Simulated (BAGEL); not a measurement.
# PBr3 (phosphorus tribromide) at HF/6-31G(d) (density fitting with cc-pvqz-jkfit, spherical functions)

Aim: the vertical ionisation energy of PBr3 (phosphorus tribromide) at HF/6-31G* (density fitting with cc-pvqz-jkfit, spherical functions), from 2 runs. 

Program for the calculation: BAGEL 1.2.2.

2 further runs of the same task are left out: 2 set aside as unsound or not needed. Runs told in other sessions of the task aren't counted.

**Experimental background.**

From NIST CCCBDB, for the gas: dipole moment 0.61 D.

The results are compared with them further down.

### Step 1. The structure to begin with

PBr3 has 4 atoms, charge 0, and is taken as a singlet. SMILES: `BrP(Br)Br`. Geometry: relaxed at PBE0-D4/def2-TZVP.

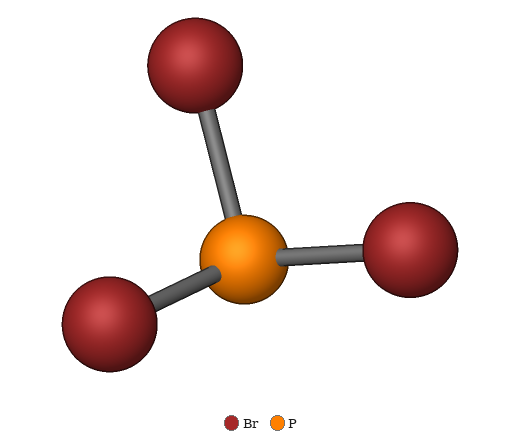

The structure, seen from a chosen angle (bromine red, phosphorus orange).

### Step 2. The energy at HF/6-31G(d) (density fitting with cc-pvqz-jkfit, spherical functions)

The input, job.json:

```json
{ "bagel" : [

{
  "title" : "molecule",
  "basis" : "6-31gs.json",
  "df_basis" : "cc-pvqz-jkfit",
  "angstrom" : true,
  "geometry" : [
    { "atom" : "Br", "xyz" : [      -0.187020,       0.461130,       1.938200 ] },
    { "atom" : "P", "xyz" : [      -0.627950,      -0.405170,      -0.060820 ] },
    { "atom" : "Br", "xyz" : [       1.282150,      -1.446880,      -0.516700 ] },
    { "atom" : "Br", "xyz" : [      -0.467180,       1.390910,      -1.360660 ] }
  ]
},

{ "title" : "hf", "charge" : 0 },

{ "title" : "print", "file" : "orbitals.molden", "orbitals" : true }

]}
```

The basis set 6-31G* is read from a file made from the Basis Set Exchange's data (not shown).

Launch:

```sh
$ BAGEL_NUM_THREADS=1 BAGEL job.json > job.out
```

The log of the run:

```text
* using 1 threads per process

  ===============================================================
  ===============================================================

  *** Geometry ***

  { "atom" : "Br", "xyz" : [     -0.353417,      0.871409,      3.662667 ] },
  { "atom" : "P", "xyz" : [     -1.186654,     -0.765660,     -0.114933 ] },
  { "atom" : "Br", "xyz" : [      2.422912,     -2.734207,     -0.976421 ] },
  { "atom" : "Br", "xyz" : [     -0.882842,      2.628439,     -2.571275 ] },

  Number of auxiliary basis functions:      802

  Since a DF basis is specified, we compute 2- and 3-index integrals:
    o Being stored without compression. Storage requirement is 0.083 GB

  Number of basis functions:      114
  Number of electrons      :      120

    * METHOD: MOLECULE                             0.96

  *** RHF ***

  === Nuclear Repulsion ===
   940.4624680214

      * DIIS with orbital gradients will be used.

  === RHF iteration (6-31gs.json) ===
      0      -8056.98576259          0.00714078           0.53
      1      -8057.03819035          0.00496202           0.53
      2      -8057.07274239          0.00070025           0.53
      3      -8057.07540824          0.00017081           0.54
      4      -8057.07566171          0.00007131           0.54
      5      -8057.07569836          0.00002524           0.54
      6      -8057.07570277          0.00000480           0.54
      7      -8057.07570289          0.00000171           0.54
      8      -8057.07570291          0.00000052           0.55
      9      -8057.07570291          0.00000019           0.54
     10      -8057.07570291          0.00000004           0.54
     11      -8057.07570291          0.00000001           0.54
     12      -8057.07570291          0.00000001           0.54
    * SCF iteration converged.

    * Permanent dipole moment:
           (    0.239104,     0.154153,     0.022971) a.u.

    * METHOD: HF                                   7.66

    * METHOD: PRINT                                0.03

  ===============================================================
```

It took 9 s on 1 thread of Arm Neoverse V1, shared host; peak memory 0.35 GiB.

### Step 3. The doublet cation

The input, input.json:

```json
{ "bagel" : [

{
  "title" : "molecule",
  "basis" : "6-31gs.json",
  "df_basis" : "cc-pvqz-jkfit",
  "angstrom" : true,
  "geometry" : [
    { "atom" : "Br", "xyz" : [   -0.187020,    0.461130,    1.938200 ] },
    { "atom" : "P", "xyz" : [   -0.627950,   -0.405170,   -0.060820 ] },
    { "atom" : "Br", "xyz" : [    1.282150,   -1.446880,   -0.516700 ] },
    { "atom" : "Br", "xyz" : [   -0.467180,    1.390910,   -1.360660 ] }
  ]
},
{
  "title" : "uhf",
  "charge" : 1,
  "nopen" : 1
},
{
  "title" : "print",
  "file" : "orbitals.molden",
  "orbitals" : true
}

]}
```

The basis set 6-31G* is read from a file made from the Basis Set Exchange's data (not shown).

Launch:

```sh
$ BAGEL_NUM_THREADS=1 BAGEL input.json > input.out
```

The log of the run:

```text
* using 1 threads per process

  ===============================================================
  ===============================================================

  *** Geometry ***

  { "atom" : "Br", "xyz" : [     -0.353417,      0.871409,      3.662667 ] },
  { "atom" : "P", "xyz" : [     -1.186654,     -0.765660,     -0.114933 ] },
  { "atom" : "Br", "xyz" : [      2.422912,     -2.734207,     -0.976421 ] },
  { "atom" : "Br", "xyz" : [     -0.882842,      2.628439,     -2.571275 ] },

  Number of auxiliary basis functions:      802

  Since a DF basis is specified, we compute 2- and 3-index integrals:
    o Being stored without compression. Storage requirement is 0.083 GB

  Number of basis functions:      114
  Number of electrons      :      120

    * METHOD: MOLECULE                             0.97

  *** Open-shell HF ***

  === Nuclear Repulsion ===
   940.4624680214

      * DIIS with orbital gradients will be used.

  === UHF iteration (6-31gs.json) ===
      0      -8056.55233369          0.01898204           1.04
      1      -8056.62710254          0.01542427           1.06
      2      -8056.67176594          0.01210832           1.05
      3      -8056.72334755          0.00083844           1.05
      4      -8056.72493857          0.00034933           1.05
      5      -8056.72533364          0.00016211           1.07
      6      -8056.72547548          0.00006469           1.06
      7      -8056.72549557          0.00002340           1.06
      8      -8056.72549916          0.00001070           1.07
      9      -8056.72550042          0.00000482           1.06
     10      -8056.72550075          0.00000342           1.06
     11      -8056.72550102          0.00000197           1.06
     12      -8056.72550113          0.00000110           1.06
     13      -8056.72550115          0.00000050           1.07
     14      -8056.72550115          0.00000026           1.06
     15      -8056.72550115          0.00000015           1.07
     16      -8056.72550115          0.00000010           1.07
     17      -8056.72550115          0.00000005           1.07
     18      -8056.72550115          0.00000002           1.06
     19      -8056.72550115          0.00000001           1.06
    * SCF iteration converged.

    * S^2 (UHF) is 0.7958

    * Permanent dipole moment:
           (    0.601781,     0.388223,     0.058195) a.u.

    * METHOD: UHF                                 21.87

    * METHOD: PRINT                                0.03

  ===============================================================
```

Wall time 23 s (1 thread of Arm Neoverse V1, shared host); peak memory 0.35 GiB.

### Step 4. What came out

At HF/6-31G* (density fitting with cc-pvqz-jkfit, spherical functions):

| quantity | value |
| --- | --- |
| singlet PBr3: total energy | -8057.07570 Eh |
| singlet PBr3: dipole moment | 0.73 D |
| singlet PBr3: HOMO energy | -10.49 eV |
| singlet PBr3: LUMO energy | 1.10 eV |
| singlet PBr3: HOMO–LUMO gap | 11.59 eV |
| doublet cation: total energy | -8056.72550 Eh |
| doublet cation: ⟨S²⟩ | 0.796 |
| vertical ionisation energy (to the doublet cation) | 9.529 eV |

In words: Removing an electron at fixed nuclei costs 9.53 eV (220 kcal/mol). −ε(HOMO) before ionisation, 10.49 eV, is 0.97 eV above this ionisation energy. At HF/6-31G*: The measured dipole moment is 0.61 D (NIST CCCBDB); the computed value is 0.12 D (19 %) too high.
